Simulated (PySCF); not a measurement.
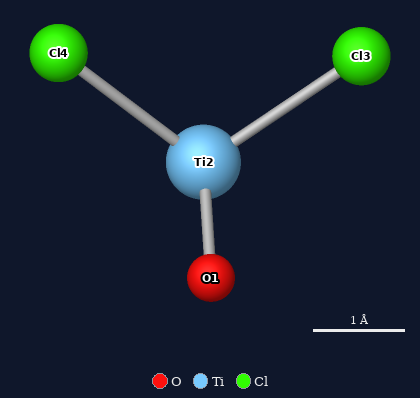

Fig. 1: The structure (ball-and-stick view, seen on its broad side; atoms are numbered from 1 in the order of the input). Sticks mark near contacts. Bond lengths as drawn: Cl–Ti 2.15 Å and O–Ti 1.59 Å.

Excited-state calculation of TiCl2O

System: TiCl2O, SMILES [O]=[Ti]([Cl])[Cl].
Method: TDA (PBE0)/6-31G*, RKS (PySCF 2.14.0).

The geometry comes from this level: GFN2-xTB.

## Input (run.py)
```python
from pyscf import gto, dft, tdscf

mol = gto.Mole()
mol.atom = '''
O    0.490740   1.100600   1.067260
Ti  -0.360310  -0.097950   0.464580
Cl   1.044480  -1.604200  -0.138470
Cl  -1.174910   0.601550  -1.393370
'''
mol.spin = 0
mol.basis = '6-31g*'
mol.charge = 0
mol.verbose = 4
mol.max_memory = 1860
mol.build()

myscf = dft.RKS(mol)
myscf.xc = 'pbe0'
myscf.grids.level = 6
myscf.conv_tol = 1e-10
myscf.kernel()
if not myscf.converged:
    myscf = myscf.newton().run(myscf.mo_coeff, myscf.mo_occ)

e_final = myscf.e_tot
print('E = %.10f Eh' % e_final)

td = tdscf.TDA(myscf)
td.nstates = 3
td.kernel()
td.analyze()
roots = td.e * 27.211386
osc = td.oscillator_strength()
print('state   eV      nm      f')
for i, (w, f) in enumerate(zip(roots, osc), 1):
    print('%3d %9.4f %8.1f %9.5f' % (i, w, 1239.842 / w, f))
```

Run on 1 thread of Arm Neoverse V2, 24 GiB of memory available, shared host.

Command:
```bash
OMP_NUM_THREADS=1 python run.py
```

## The program's output
```
PySCF version 2.14.0

[INPUT] num. atoms = 4
[INPUT] num. electrons = 64
[INPUT] charge = 0
[INPUT] spin (= nelec alpha-beta = 2S) = 0
[INPUT] symmetry False subgroup None
[INPUT] Mole.unit = angstrom
[INPUT] Symbol           X                Y                Z      unit          X                Y                Z       unit  Magmom
[INPUT]  1 O      0.490740000000   1.100600000000   1.067260000000 AA    0.927364198369   2.079832572696   2.016829103703 Bohr   0.0
[INPUT]  2 Ti    -0.360310000000  -0.097950000000   0.464580000000 AA   -0.680887219942  -0.185098673901   0.877928962950 Bohr   0.0
[INPUT]  3 Cl     1.044480000000  -1.604200000000  -0.138470000000 AA    1.973781142586  -3.031498649027  -0.261670376469 Bohr   0.0
[INPUT]  4 Cl    -1.174910000000   0.601550000000  -1.393370000000 AA   -2.220258121013   1.136764750232  -2.633087690185 Bohr   0.0

nuclear repulsion = 336.206109733769
number of shells = 34
number of NR pGTOs = 226
number of NR cGTOs = 84
basis = 6-31g*
ecp = {}

******** <class 'pyscf.dft.rks.RKS'> ********
method = RKS
initial guess = minao
damping factor = 0
level_shift factor = 0
DIIS = <class 'pyscf.scf.diis.CDIIS'>
diis_start_cycle = 1
diis_space = 8
diis_damp = 0
SCF conv_tol = 1e-10
SCF conv_tol_grad = None
SCF max_cycles = 50
direct_scf = True
direct_scf_tol = 1e-13
XC library pyscf.dft.libxc version 7.0.0
    S. Lehtola, C. Steigemann, M. J.T. Oliveira, and M. A.L. Marques.,  SoftwareX 7, 1–5 (2018)
XC functionals = pbe0
radial grids:
    Treutler-Ahlrichs [JCP 102, 346 (1995); DOI:10.1063/1.469408] (M4) radial grids

becke partition: Becke, JCP 88, 2547 (1988); DOI:10.1063/1.454033
pruning grids: <function nwchem_prune>
grids dens level: 6
symmetrized grids: False
atomic radii adjust function: <function treutler_atomic_radii_adjust>
small_rho_cutoff = 0
Set gradient conv threshold to 1e-05
Initial guess from minao.
tot grids = 250024
init E= -1844.64778291526
  HOMO = -0.397684411631083  LUMO = -0.146494322641431  gap/eV = 6.83523
cycle= 1 E= -1844.13147220573  delta_E= 0.516  |g|= 1.34  |ddm|= 2.42
  HOMO = -0.299819998212916  LUMO = -0.285474757376684  gap/eV = 0.39035
cycle= 2 E= -1830.48487901401  delta_E= 13.6  |g|= 7.65  |ddm|= 4.25
  HOMO = -0.239221518460649  LUMO = -0.138674234479287  gap/eV = 2.73603
cycle= 3 E= -1843.80101697943  delta_E= -13.3  |g|= 2.08  |ddm|= 3.39
  HOMO = -0.298835097278133  LUMO = -0.169118897864059  gap/eV = 3.52976
cycle= 4 E= -1844.42305649769  delta_E= -0.622  |g|= 0.811  |ddm|= 0.851
  HOMO = -0.30404259544535  LUMO = -0.12592409091714  gap/eV = 4.84685
cycle= 5 E= -1844.48750411157  delta_E= -0.0644  |g|= 0.643  |ddm|= 0.541
  HOMO = -0.317252704301483  LUMO = -0.122769549698121  gap/eV = 5.29216
cycle= 6 E= -1844.5616566562  delta_E= -0.0742  |g|= 0.0991  |ddm|= 0.282
  HOMO = -0.324730966196135  LUMO = -0.126346316389848  gap/eV = 5.39832
cycle= 7 E= -1844.56337895953  delta_E= -0.00172  |g|= 0.0308  |ddm|= 0.0552
  HOMO = -0.324488765595412  LUMO = -0.124213701273565  gap/eV = 5.44976
cycle= 8 E= -1844.56357281842  delta_E= -0.000194  |g|= 0.00232  |ddm|= 0.0184
  HOMO = -0.324535253379725  LUMO = -0.124207165794366  gap/eV = 5.45120
cycle= 9 E= -1844.56357385768  delta_E= -1.04e-06  |g|= 0.000834  |ddm|= 0.00174
  HOMO = -0.324542938799384  LUMO = -0.124259753770967  gap/eV = 5.44998
cycle= 10 E= -1844.56357401762  delta_E= -1.6e-07  |g|= 7.78e-05  |ddm|= 0.000593
  HOMO = -0.32453762295702  LUMO = -0.124261305698094  gap/eV = 5.44980
cycle= 11 E= -1844.56357402139  delta_E= -3.77e-09  |g|= 5.08e-05  |ddm|= 0.000185
  HOMO = -0.324538003238013  LUMO = -0.124259781714915  gap/eV = 5.44985
cycle= 12 E= -1844.56357402239  delta_E= -9.95e-10  |g|= 1.76e-05  |ddm|= 8.85e-05
  HOMO = -0.324538416991954  LUMO = -0.124259222206797  gap/eV = 5.44987
cycle= 13 E= -1844.56357402253  delta_E= -1.41e-10  |g|= 2.66e-06  |ddm|= 2.97e-05
  HOMO = -0.324538285098072  LUMO = -0.124258858971931  gap/eV = 5.44988
cycle= 14 E= -1844.56357402253  delta_E= -6.82e-12  |g|= 2.17e-06  |ddm|= 5.9e-06
  HOMO = -0.324538243027076  LUMO = -0.124259380577052  gap/eV = 5.44987
```

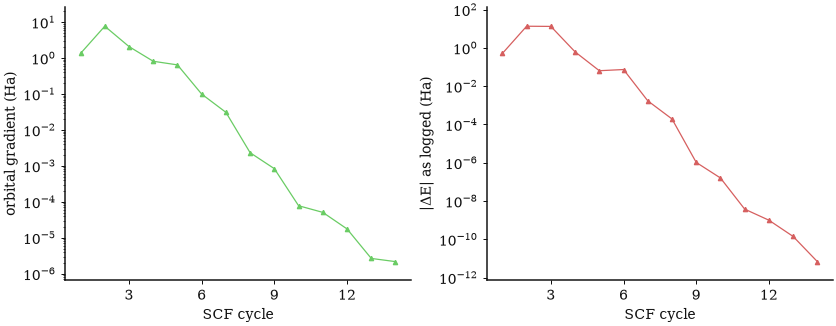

Fig. 2: Convergence of the self-consistent field: orbital gradient and size of the energy change against the SCF cycle. The residual comes down, with one marked jump up, by a factor of about 6, at step 2.

```
Extra cycle  E= -1844.56357402253  delta_E= 2.73e-12  |g|= 3.91e-06  |ddm|= 5.89e-06
converged SCF energy = -1844.56357402253
E = -1844.5635740225 Eh

******** <class 'pyscf.tdscf.rks.TDA'> for <class 'pyscf.dft.rks.RKS'> ********
nstates = 3 singlet
deg_eia_thresh = 1.000e-03
wfnsym = None
conv_tol = 1e-05
eigh lindep = 1e-12
eigh level_shift = 0
eigh max_cycle = 100

Excitation energies (eV)
[3.89533293 4.27471489 4.35518499]

** Singlet excitation energies and oscillator strengths **
      30 -> 33       -0.10735
      32 -> 33       -0.68635
      26 -> 33        0.11883
      31 -> 33       -0.67247
      31 -> 35        0.10100
      32 -> 34        0.12350
      31 -> 33        0.11860
      32 -> 34        0.68473

** Transition electric dipole moments (AU) **
state          X           Y           Z        Dip. S.      Osc.
  1        -0.0515      0.0510     -0.0292      0.0061      0.0006
  2         0.0835      0.1417      0.1003      0.0371      0.0039
  3         0.0064     -0.0381     -0.0777      0.0075      0.0008

** Transition velocity dipole moments (imaginary part, AU) **
state          X           Y           Z        Dip. S.      Osc.
  1         0.0004     -0.0004      0.0002      0.0000      0.0000
  2         0.0014      0.0013     -0.0002      0.0000      0.0000
  3         0.0044      0.0062      0.0031      0.0001      0.0003

** Transition magnetic dipole moments (imaginary part, AU) **
state          X           Y           Z
  1        -0.0644     -0.0791     -0.0235
  2        -0.3311      0.3281     -0.1875
  3         0.1860     -0.1845      0.1046
state   eV      nm      f
  1    3.8953    318.3   0.00058
  2    4.2747    290.0   0.00389
  3    4.3552    284.7   0.00080
```

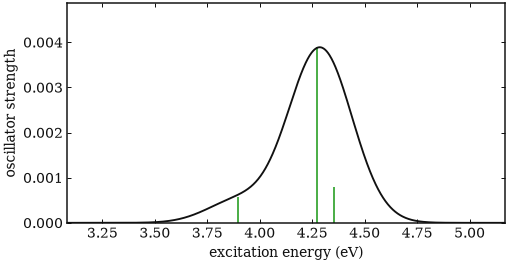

Fig. 3: Computed excitations as sticks (degenerate states added up, dark ones marked on the axis), with a Gaussian envelope of 0.35 eV full width at half maximum, scaled to the tallest. Of the 3 states the lowest lies at 3.90 eV (f = 0.001); the strongest line is at 4.27 eV, or 290 nm (f = 0.004).

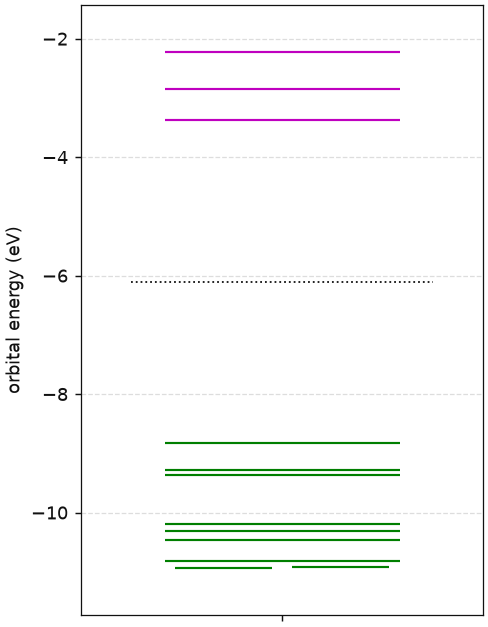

Fig. 4: Orbital energies near the frontier; the dotted line parts filled from empty levels, and levels within 0.02 eV of each other stand side by side. Highest filled −8.83 eV, lowest empty −3.38 eV, 5.45 eV apart.

## Key numbers

- outcome: converged
- total energy: −1844.563574 hartree
- basis functions: 84
- HOMO: −8.83 eV
- LUMO: −3.38 eV
- dipole moment: 4.86 D
- lowest excitation: 3.90 eV
- wall time: 2.3 min
- peak memory: 0.66 GiB
